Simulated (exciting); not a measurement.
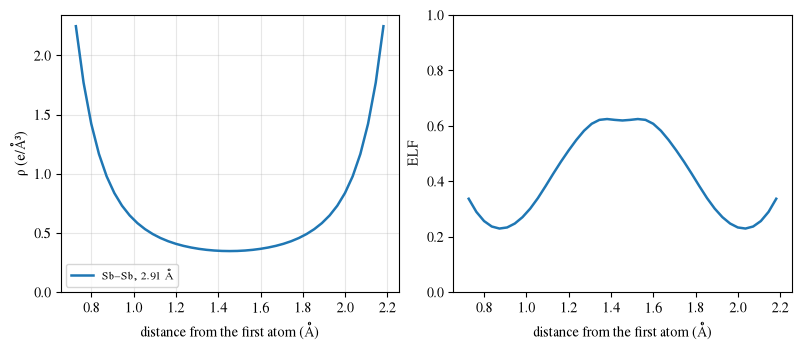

The picture shows: Sb. Electron density and ELF along straight lines between neighbouring atoms. The curves leave out the atomic cores.

Space group R-3m.

All numbers below come from exciting sodium, Kohn-Sham DFT of a periodic cell, PBEsol, all-electron LAPW+lo, shipped species files.

The calculation treats all electrons.

Q: What can be read from the curves?

A: Sb–Sb (2.91 Å): the density is about 0.35 e/Å³ at the midpoint; the ELF peaks at about 0.60 between the atoms.

The PBEsol single point behind this (2 atoms in its input) needed 51 s of wall time on one thread of Intel Xeon 6975P-C (Granite Rapids). Launch command: `OMP_NUM_THREADS=1 exciting_smp`. The host was shared with other jobs.
